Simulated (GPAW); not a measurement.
**A GW chain in GPAW: Li2O (Fm-3m)**

Aim: the G0W0 gap of Li2O (Fm-3m) on PBE, step by step.

Calculated with GPAW 26.7.0; PBE and many-body steps on it, plane waves.

**1. Starting point**

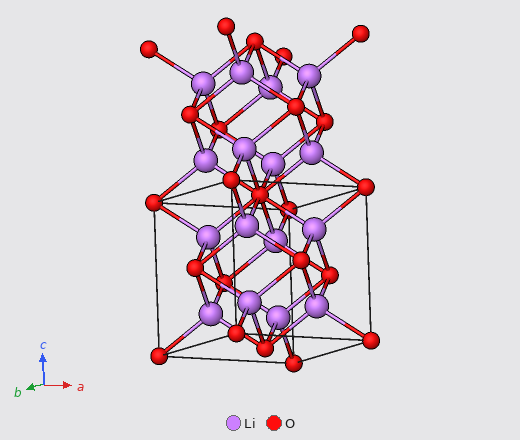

The cell as given, from a free direction (lithium purple, oxygen red). 1×1×2 cells are drawn. This picture shows the conventional cell, with its axes. Some periodic images of atoms are drawn too.

Coordinates:

```cif
data_structure
_symmetry_space_group_name_H-M 'Fm-3m'
_symmetry_Int_Tables_number 225
_cell_length_a 4.6100
_cell_length_b 4.6100
_cell_length_c 4.6100
_cell_angle_alpha 90.000
_cell_angle_beta 90.000
_cell_angle_gamma 90.000
_cell_volume 97.97
loop_
_atom_site_label
_atom_site_type_symbol
_atom_site_symmetry_multiplicity
_atom_site_Wyckoff_symbol
_atom_site_fract_x
_atom_site_fract_y
_atom_site_fract_z
_atom_site_occupancy
Li1 Li 8 c 0.25000 0.75000 0.75000 1
O1 O 4 a 0.00000 0.00000 0.00000 1
```

The cell and positions come from the Crystallography Open Database and are kept as given unless a step says otherwise.

**2. Ground state**

This step: GPAW 26.7.0; DFT, PBE, plane waves, PAW.

The ground-state density comes first.

run.py

```python
import json
import numpy as np
from gpaw.mpi import world
from ase import Atoms
from gpaw import GPAW, PW, FermiDirac

atoms = Atoms(['Li', 'Li', 'O'],
    cell=[[0.0000000000, 2.3050000000, 2.3050000000],
      [2.3050000000, 0.0000000000, 2.3050000000],
      [2.3050000000, 2.3050000000, 0.0000000000]],
    scaled_positions=[[0.2500000000, 0.2500000000, 0.2500000000],
      [0.7500000000, 0.7500000000, 0.7500000000],
      [0.0000000000, 0.0000000000, 0.0000000000]],
    pbc=(True, True, True))
calc = GPAW(mode=PW(600),
    xc='PBE',
    kpts={'size': (8, 8, 8), 'gamma': True},
    occupations=FermiDirac(0.001),
    nbands=-7,
    convergence={'density': 1e-6, 'bands': -3},
    maxiter=100,
    txt='gs.txt')
atoms.calc = calc
res = {'energy': atoms.get_potential_energy()}
kpts = calc.get_ibz_k_points()
res['kpts'] = kpts
res['eigenvalues'] = [calc.get_eigenvalues(kpt=k) for k in range(len(kpts))]
res['n_electrons'] = calc.get_number_of_electrons()
calc.write('gs.gpw')

if world.rank == 0:
    with open('result.json', 'w') as f:
        json.dump(res, f, default=lambda x: x.tolist())
```

Run with:

```sh
> mpirun -n 4 gpaw python run.py
```

The log of the run:

```text
__  _  _
 | _ |_)|_||  |
 |__||  | ||/\| - 26.7.0

Input parameters:
  mode=PW(ecut=600.0),
  convergence={'density': 1e-06, 'bands': -3},
  kpts=MonkhorstPack(size=(8, 8, 8), gamma=True),
  maxiter=100,
  nbands=-7,
  occupations=Occupations(name='fermi-dirac', width=0.001, fixmagmom=False),
  xc=XC(name='PBE')
  [... matrices ...]
Diagonalizing LCAO Hamiltonian
Converting LCAO to pw mode

                  Li

           Li

       O

Atoms  # Å, Bohr magnetons
|   | symbol |        x |        y |        z |    initial magnetic moments |
| 0 |     Li | 1.152500 | 1.152500 | 1.152500 | ( 0.0000,  0.0000,  0.0000) |
| 1 |     Li | 3.457500 | 3.457500 | 3.457500 | ( 0.0000,  0.0000,  0.0000) |
| 2 |      O | 0.000000 | 0.000000 | 0.000000 | ( 0.0000,  0.0000,  0.0000) |

Unit cell  # Å
| periodic |        x |        y |        z |  lengths |    angles |
|      yes | 0.000000 | 2.305000 | 2.305000 | 3.259762 | 60.000000 |
|      yes | 2.305000 | 0.000000 | 2.305000 | 3.259762 | 60.000000 |
|      yes | 2.305000 | 2.305000 | 0.000000 | 3.259762 | 60.000000 |

Number of symmetries: 48
Symmetry operations  # r_c * U_cc + t_c -> r_c
|    | kind |            matrix            |
|  0 |  σ   |  1, 0, 0,  1, 0,-1,  1,-1, 0 |
|  1 |  C2  |  1, 0, 0,  1,-1, 0,  1, 0,-1 |
|  2 |  E   |  1, 0, 0,  0, 1, 0,  0, 0, 1 |
|  3 |  σ   |  1, 0, 0,  0, 0, 1,  0, 1, 0 |
|  4 |  C4  |  1, 0,-1,  1, 0, 0,  1,-1, 0 |
|  5 |  S6  |  1, 0,-1,  1,-1, 0,  1, 0, 0 |
|  6 |  σ   |  1, 0,-1,  0, 1,-1,  0, 0,-1 |
|  7 |  C3  |  1, 0,-1,  0, 0,-1,  0, 1,-1 |
|  8 |  S6  |  1,-1, 0,  1, 0, 0,  1, 0,-1 |
|  9 |  C4  |  1,-1, 0,  1, 0,-1,  1, 0, 0 |
| 10 |  C3  |  1,-1, 0,  0,-1, 1,  0,-1, 0 |
| 11 |  σ   |  1,-1, 0,  0,-1, 0,  0,-1, 1 |
| 12 |  σ   |  0, 1, 0,  1, 0, 0,  0, 0, 1 |
| 13 |  C4  |  0, 1, 0,  0, 1,-1, -1, 1, 0 |
| 14 |  C3  |  0, 1, 0,  0, 0, 1,  1, 0, 0 |
| 15 |  S6  |  0, 1, 0, -1, 1, 0,  0, 1,-1 |
| 16 |  C2  |  0, 1,-1,  1, 0,-1,  0, 0,-1 |
| 17 |  σ   |  0, 1,-1,  0, 1, 0, -1, 1, 0 |
| 18 |  S4  |  0, 1,-1,  0, 0,-1,  1, 0,-1 |
| 19 |  C4  |  0, 1,-1, -1, 1, 0,  0, 1, 0 |
| 20 |  C3  |  0, 0, 1,  1, 0, 0,  0, 1, 0 |
| 21 |  σ   |  0, 0, 1,  0, 1, 0,  1, 0, 0 |
| 22 |  S6  |  0, 0, 1,  0,-1, 1, -1, 0, 1 |
| 23 |  C4  |  0, 0, 1, -1, 0, 1,  0,-1, 1 |
| 24 |  S4  |  0, 0,-1,  1, 0,-1,  0, 1,-1 |
| 25 |  C3  |  0, 0,-1,  0, 1,-1,  1, 0,-1 |
| 26 |  C2  |  0, 0,-1,  0,-1, 0, -1, 0, 0 |
| 27 |  S6  |  0, 0,-1, -1, 0, 0,  0,-1, 0 |
| 28 |  S4  |  0,-1, 1,  1,-1, 0,  0,-1, 0 |
| 29 |  C4  |  0,-1, 1,  0, 0, 1, -1, 0, 1 |
| 30 |  C2  |  0,-1, 1,  0,-1, 0,  1,-1, 0 |
| 31 |  σ   |  0,-1, 1, -1, 0, 1,  0, 0, 1 |
| 32 |  C3  |  0,-1, 0,  1,-1, 0,  0,-1, 1 |
| 33 |  S6  |  0,-1, 0,  0, 0,-1, -1, 0, 0 |
| 34 |  S4  |  0,-1, 0,  0,-1, 1,  1,-1, 0 |
| 35 |  C2  |  0,-1, 0, -1, 0, 0,  0, 0,-1 |
| 36 |  C2  | -1, 1, 0,  0, 1, 0,  0, 1,-1 |
| 37 |  S6  | -1, 1, 0,  0, 1,-1,  0, 1, 0 |
| 38 |  S4  | -1, 1, 0, -1, 0, 1, -1, 0, 0 |
| 39 |  C3  | -1, 1, 0, -1, 0, 0, -1, 0, 1 |
| 40 |  S6  | -1, 0, 1,  0, 0, 1,  0,-1, 1 |
| 41 |  C2  | -1, 0, 1,  0,-1, 1,  0, 0, 1 |
| 42 |  C3  | -1, 0, 1, -1, 1, 0, -1, 0, 0 |
| 43 |  S4  | -1, 0, 1, -1, 0, 0, -1, 1, 0 |
| 44 |  C2  | -1, 0, 0,  0, 0,-1,  0,-1, 0 |
| 45 |  i   | -1, 0, 0,  0,-1, 0,  0, 0,-1 |
| 46 |  σ   | -1, 0, 0, -1, 1, 0, -1, 0, 1 |
| 47 |  C2  | -1, 0, 0, -1, 0, 1, -1, 1, 0 |

BZ-sampling:
  Number of BZ points: 512
  Number of IBZ points: 29

  Monkhorst-Pack size: [8, 8, 8]
  Monkhorst-Pack shift: [0.0625, 0.0625, 0.0625]

K-points  # in reciprocal-cell coordinates
|     |                                coordinates |     weight |
|   0 | (  0.00000000,   0.00000000,   0.00000000) | 0.00195312 |
|   1 | (  0.12500000,   0.12500000,   0.00000000) | 0.01171875 |
|   2 | (  0.12500000,   0.12500000,   0.12500000) | 0.01562500 |
|   3 | (  0.25000000,   0.12500000,   0.12500000) | 0.02343750 |
|   4 | (  0.25000000,   0.25000000,   0.00000000) | 0.01171875 |
|   5 | (  0.25000000,   0.25000000,   0.12500000) | 0.04687500 |
|   6 | (  0.25000000,   0.25000000,   0.25000000) | 0.01562500 |
|   7 | (  0.37500000,   0.25000000,  -0.37500000) | 0.04687500 |
|   8 | (  0.37500000,   0.25000000,   0.12500000) | 0.04687500 |
|   9 | (  0.37500000,   0.25000000,   0.25000000) | 0.04687500 |
| ... |                                            |            |
|  28 | (  0.50000000,   0.50000000,   0.50000000) | 0.00781250 |

Plane wave coefficients: 869
Cutoff: 600.0 eV

Spin-components: 1 (collinear spins)
Bands:           11
Projectors:      11
Spin-degeneracy: 2
Datatype:        complex128

  Storage: CPU
  Wave functions: 4_435_376 bytes (1_108_844 per core)
  Projectors: 8_064_320 bytes (2_016_080 per core)
  [... matrices ...]
Parallelization:
  kpt:    4
  domain: 1
  band:   1

Density:
  Valence electrons: 8.0
  Components: 1
  Grid points: [20 20 20]
  Charge: 0.0  # |e|

Potential:
  Grid points: [20 20 20]

species:
  Li:
    name:    Lithium
    Z:       3.0
    valence: 1
    core:    2
    charge:  0.0  # [|e|]
    compensation charges:
      type: gauss
      rc: 0.33  # [Å]
      lmax: 2
    cutoffs:
      filter: 1.91  # [Å]
      core: 2.55  # [Å]
    projectors
    | kind |    occ | energy [eV] | rcut [Å] |
    |   2s |  1.000 |      -2.874 |    1.058 |
    |   2p |  0.000 |      -1.090 |    1.058 |
    |    s |        |      24.337 |    1.058 |

    Using partial waves for Li as LCAO basis

  O:
    name:    Oxygen
    Z:       8.0
    valence: 6
    core:    2
    charge:  0.0  # [|e|]
    compensation charges:
      type: gauss
      rc: 0.21  # [Å]
      lmax: 2
    cutoffs:
      filter: 1.17  # [Å]
      core: 0.83  # [Å]
    projectors
    | kind |    occ | energy [eV] | rcut [Å] |
    |   2s |  2.000 |     -23.961 |    0.688 |
    |   2p |  4.000 |      -9.029 |    0.598 |
    |    s |        |       3.251 |    0.688 |
    |    p |        |      18.182 |    0.598 |
    |    d |        |       0.000 |    0.619 |

    Using partial waves for O as LCAO basis

Reference energy: -2446.427942  # eV

eigensolver:
  PPCG
  Converge bands: -3
  niter=2

density mixing:
  MSR1-Mixer
  Pratt-step length: 0.05
  Maximum mixing coefficient: 0.75
  Old densities: 10
  SVD Regularization: 0.005
  Good broyden scale: 1.0
  Trust region scale: 1.0
  Backstep threshold: 4.0
  History deletion threshold: 6.0
  Fourier metric: weight=20.0, sigma=0.015

occupation numbers:
  Fermi-Dirac:
    width: 0.0010  # eV

poisson solver:
  ecut: 4800.0  # eV

xc functional:
  name: PBE with 2 nearest neighbor stencil

Initialization done in: 1.095 s

convergence criteria:
- Maximum integral of absolute [dens]ity change: 1e-06 electrons / valence electron
- Maximum [total energy] change in last 3 cyles: 0.0005 eV / valence electron
- Maximum integral of absolute [eigenst]ate change: 4e-08 eV^2 / valence electron
maximum number of iterations: 100

SCF iterations
|iter     |     time |      energy | eigst |  dens |
|iter:   1|  |  -15.175008 | +0.93 |       |
|iter:   2|  |  -14.949133 | -1.48 | -0.75 |
|iter:   3|  |  -14.338775 | -1.39 | -0.80 |
|iter:   4|  |  -14.336104 | -2.51 | -1.25 |
|iter:   5|  |  -14.343391 | -2.48 | -1.52 |
|iter:   6|  |  -14.343511 | -4.92 | -2.61 |
|iter:   7|  |  -14.343545c| -5.28 | -2.95 |
|iter:   8|  |  -14.343545c| -7.64c| -4.29 |
|iter:   9|  |  -14.343545c| -7.91c| -4.68 |
|iter:  10|  |  -14.343545c| -9.13c| -5.98 |
|iter:  11|  |  -14.343545c|-10.23c| -6.42c|

Converged in 11 steps
SCF loop duration: 1.195 s (0.109 s/step)
Energy contributions relative to reference atoms: (reference = -2446.427942)
  [... matrices ...]
Energy contributions:
  Kinetic:          16.588980
  Coulomb:         -14.821550
  Zero:              0.159017
  External:          0.000000
  Xc:              -16.269991
  Entropy:          -0.000000
  Spinorbit:         0.000000
  ----------------------------
  Free energy:     -14.343545
  Extrapolated:    -14.343545

dipole moment: (-12.933402, -12.933402, -12.933402)  # |e|*Ang

Fermi level: 3.082
Eigenvalues  # (at kpt = [0.000, 0.000, 0.000])
| band index |      eig [eV] | occ [0-2] |
|          0 |       -14.106 |     2.000 |
|          1 |         1.382 |     2.000 |
|          2 |         1.382 |     2.000 |
|          3 |         1.382 |     2.000 |
|          4 |         6.680 |     0.000 |
|          5 |        13.379 |     0.000 |
|          6 |        13.379 |     0.000 |
|          7 |        13.379 |     0.000 |
|          8 |        20.570 |     0.000 |
|          9 |        20.570 |     0.000 |
|         10 |        20.570 |     0.000 |

Gap: 4.988 eV
Transition (v -> c):
  (s=0, k=0, n=3, [0.00, 0.00, 0.00]) -> (s=0, k=24, n=4, [0.50, 0.50, 0.00])
Direct/indirect transitions are different
Direct gap: 5.297 eV
Transition at: (s=0, k=0, n=3, [0.00, 0.00, 0.00])
# Writing to gs.gpw (mode='')
  [... matrices ...]
```

The job ended after 3.8 s (4 MPI ranks of Arm Neoverse V2, shared host; peak memory 0.58 GiB; 15 s of CPU time).

This step gave:

- total energy: -14.34 eV
- gap: 4.988 eV
- k of the valence top: 0, 0, 0
- k of the conduction bottom: 0.5, 0.5, 0
- least direct gap: 5.297 eV

The gap is indirect, with the least direct gap 0.31 eV higher.

**3. Bands along the symmetry lines**

Levels along a band path, at the cheap level, show where the edges lie and whether the meshes to come will hold them.

run.py

```python
import json
import numpy as np
from gpaw.mpi import world
from gpaw import GPAW

path = [[0.000000, 0.000000, 0.000000],
    [0.062500, 0.000000, 0.062500],
    [0.125000, 0.000000, 0.125000],
    [0.187500, 0.000000, 0.187500],
    [0.250000, 0.000000, 0.250000],
    [0.312500, 0.000000, 0.312500],
    [0.375000, 0.000000, 0.375000],
    [0.437500, 0.000000, 0.437500],
    [0.500000, 0.000000, 0.500000],
    [0.515625, 0.031250, 0.515625],
    [0.531250, 0.062500, 0.531250],
    [0.546875, 0.093750, 0.546875],
    [0.562500, 0.125000, 0.562500],
    [0.578125, 0.156250, 0.578125],
    [0.593750, 0.187500, 0.593750],
    [0.609375, 0.218750, 0.609375],
    [0.625000, 0.250000, 0.625000],
    [0.375000, 0.375000, 0.750000],
    [0.328125, 0.328125, 0.656250],
    [0.281250, 0.281250, 0.562500],
    [0.234375, 0.234375, 0.468750],
    [0.187500, 0.187500, 0.375000],
    [0.140625, 0.140625, 0.281250],
    [0.093750, 0.093750, 0.187500],
    [0.046875, 0.046875, 0.093750],
    [0.000000, 0.000000, 0.000000],
    [0.062500, 0.062500, 0.062500],
    [0.125000, 0.125000, 0.125000],
    [0.187500, 0.187500, 0.187500],
    [0.250000, 0.250000, 0.250000],
    [0.312500, 0.312500, 0.312500],
    [0.375000, 0.375000, 0.375000],
    [0.437500, 0.437500, 0.437500],
    [0.500000, 0.500000, 0.500000],
    [0.500000, 0.468750, 0.531250],
    [0.500000, 0.437500, 0.562500],
    [0.500000, 0.406250, 0.593750],
    [0.500000, 0.375000, 0.625000],
    [0.500000, 0.343750, 0.656250],
    [0.500000, 0.312500, 0.687500],
    [0.500000, 0.281250, 0.718750],
    [0.500000, 0.250000, 0.750000],
    [0.500000, 0.218750, 0.718750],
    [0.500000, 0.187500, 0.687500],
    [0.500000, 0.156250, 0.656250],
    [0.500000, 0.125000, 0.625000],
    [0.500000, 0.093750, 0.593750],
    [0.500000, 0.062500, 0.562500],
    [0.500000, 0.031250, 0.531250],
    [0.500000, 0.000000, 0.500000]]
calc = GPAW('gs.gpw').fixed_density(kpts=path,
    symmetry='off',
    nbands=14,
    convergence={'bands': 10},
    txt='bands.txt')
res = {}
kpts = calc.get_ibz_k_points()
res['kpts'] = kpts
res['eigenvalues'] = [calc.get_eigenvalues(kpt=k) for k in range(len(kpts))]
res['n_electrons'] = calc.get_number_of_electrons()

if world.rank == 0:
    with open('result.json', 'w') as f:
        json.dump(res, f, default=lambda x: x.tolist())
```

Run with:

```sh
> mpirun -n 4 gpaw python run.py
```

The log of the run:

```text
Diagonalizing LCAO Hamiltonian
Converting LCAO to pw mode
convergence criteria:
- Maximum integral of absolute [eigenst]ate change: 4e-08 eV^2 / valence electron
maximum number of iterations: 100

SCF iterations
|iter     |     time |      energy | eigst |  dens |
|iter:   1|  |             | +1.87 |       |
|iter:   2|  |             | -0.57 |       |
|iter:   3|  |             | -2.66 |       |
|iter:   4|  |             | -4.33 |       |
|iter:   5|  |             | -6.18 |       |
|iter:   6|  |             | -7.75c|       |
SCF steps: 6
  __  _  _
 | _ |_)|_||  |
 |__||  | ||/\| - 26.7.0

Input parameters:
  mode=PW(ecut=600.0),
  convergence={'bands': 10},
  gpts=array([20, 20, 20]),
  kpts=KPoints(kpts=array([[0.      , 0.      , 0.      ],
         [0.0625  , 0.      , 0.0625  ],
         [0.125   , 0.      , 0.125   ],
         [0.1875  , 0.      , 0.1875  ],
[...]
[0.515625, 0.03125 , 0.515625],
[...]
[0.546875, 0.09375 , 0.546875],
[...]
[0.578125, 0.15625 , 0.578125],
[...]
[0.609375, 0.21875 , 0.609375],
[...]
[0.328125, 0.328125, 0.65625 ],
[...]
[0.234375, 0.234375, 0.46875 ],
[...]
[0.140625, 0.140625, 0.28125 ],
[...]
[0.046875, 0.046875, 0.09375 ],
[...]
[0.5     , 0.0625  , 0.5625  ],
         [0.5     , 0.03125 , 0.53125 ],
         [0.5     , 0.      , 0.5     ]])),
  maxiter=100,
  nbands=14,
  occupations=Occupations(name='fermi-dirac', width=0.001, fixmagmom=False),
  parallel={},
  symmetry=Symmetry(point_group=False, time_reversal=False),
  xc=XC(name='PBE')
  [... matrices ...]
timing:  # [seconds]
  Total: 0.023  # ━━━━━━━━━━━━━━━━━━━━━━━━━━━━━━━━━━━━━━━━━━━━━━━━━━━━━━━━━━━
```

Run time: 3.5 s. Hardware: 4 MPI ranks; peak memory 0.58 GiB.

This step gave:

* gap: 4.988 eV
* k of the valence top: 0, 0, 0
* k of the conduction bottom: 0.5, 0, 0.5
* least direct gap: 5.297 eV

The gap is 4.988 eV, as in the run before at this level.

The electronic bands at the labelled points (eV, zero at the top of the highest filled band; v1 is the highest filled band, c1 the lowest empty one):

```
    point      v4     v3     v2     v1    c1     c2     c3     c4
        Γ  -15.49   0.00   0.00   0.00  5.30  12.00  12.00  12.00
        X  -15.17  -1.61  -1.40  -1.40  4.99  13.63  13.63  14.83
        U  -15.17  -2.04  -1.52  -1.10  6.58  11.68  13.39  14.43
jump to K  -15.17  -2.04  -1.52  -1.10  6.58  11.68  13.39  14.43
        Γ  -15.49   0.00   0.00   0.00  5.30  12.00  12.00  12.00
        L  -15.23  -2.80  -0.45  -0.45  9.25   9.88  12.15  12.15
        W  -15.16  -1.84  -1.50  -1.50  7.21  10.48  14.21  14.21
        X  -15.17  -1.61  -1.40  -1.40  4.99  13.63  13.63  14.83
```

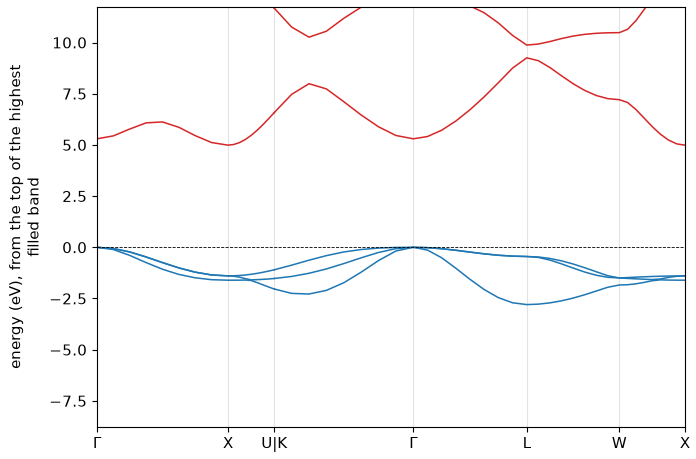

Electronic bands along the path; lines of filled and empty bands in two colours.

**4. Empty states on the mesh, 6×6×6 mesh, 87 bands**

The sums over transitions need many empty states on a uniform mesh; this step solves for them.

run.py

```python
import json
import numpy as np
from gpaw.mpi import world
from gpaw import GPAW

calc = GPAW('gs.gpw').fixed_density(kpts={'size': (6, 6, 6), 'gamma': True},
    parallel={'domain': 1, 'band': 1},
    txt='nscf.txt')
calc.diagonalize_full_hamiltonian(nbands=87)
calc.write('full.gpw', mode='all')
res = {}
kpts = calc.get_ibz_k_points()
res['kpts'] = kpts
res['eigenvalues'] = [calc.get_eigenvalues(kpt=k) for k in range(len(kpts))]
res['n_electrons'] = calc.get_number_of_electrons()

if world.rank == 0:
    with open('result.json', 'w') as f:
        json.dump(res, f, default=lambda x: x.tolist())
```

Run with:

```sh
> mpirun -n 4 gpaw python run.py
```

The log of the run:

```text
Diagonalizing LCAO Hamiltonian
Converting LCAO to pw mode
convergence criteria:
- Maximum integral of absolute [eigenst]ate change: 4e-08 eV^2 / valence electron
maximum number of iterations: 100

SCF iterations
|iter     |     time |      energy | eigst |  dens |
|iter:   1|  |             | +0.95 |       |
|iter:   2|  |             | -1.54 |       |
|iter:   3|  |             | -3.94 |       |
|iter:   4|  |             | -6.26 |       |
|iter:   5|  |             | -7.60c|       |
SCF steps: 5
  __  _  _
 | _ |_)|_||  |
 |__||  | ||/\| - 26.7.0

Input parameters:
  mode=PW(ecut=600.0),
  convergence={'density': 1e-06, 'bands': -3},
  gpts=array([20, 20, 20]),
  kpts=MonkhorstPack(size=(6, 6, 6), gamma=True),
  maxiter=100,
  nbands=11,
  occupations=Occupations(name='fermi-dirac', width=0.001, fixmagmom=False),
  parallel={'domain': 1, 'band': 1},
  xc=XC(name='PBE')
Matrix size: 869x869
# Writing to full.gpw (mode='all')
  [... matrices ...]

timing:  # [seconds]
  Total: 2.261  # ━━━━━━━━━━━━━━━━━━━━━━━━━━━━━━━━━━━━━━━━━━━━━━━━━━━━━━━━━━━
```

Elapsed: 5.2 s, on 4 MPI ranks; peak memory 0.87 GiB; 20 s of CPU time.

Numbers from this step:

```yaml
gap: 4.988 eV
k_of_the_valence_top: 0, 0, 0
k_of_the_conduction_bottom: 0.5, 0.5, 0
least_direct_gap: 5.297 eV
k_points_computed: 16
lowest_point_of_the_top_converged_band_above_the_valence_top: 117.9489 eV
```

On this mesh the gap is 4.988 eV.

(Continued in part 2 of 2.)

[Paths, hosts, dates, memory and timing lines, banners, echoed tables and standing remarks are left out of the program output.]

[Logs are printed without paths, hosts, clocks, repeated set-up lines and the standing remarks that a program may print on its own settings, such as how far it seeks lower states.]

[Runs of the session that timed out or met a known fault of the program may be left out.]

[Hosts, paths, dates, database ids (printed as entryN), source tags and the programs' standing remarks are cut or masked in the printed files.]
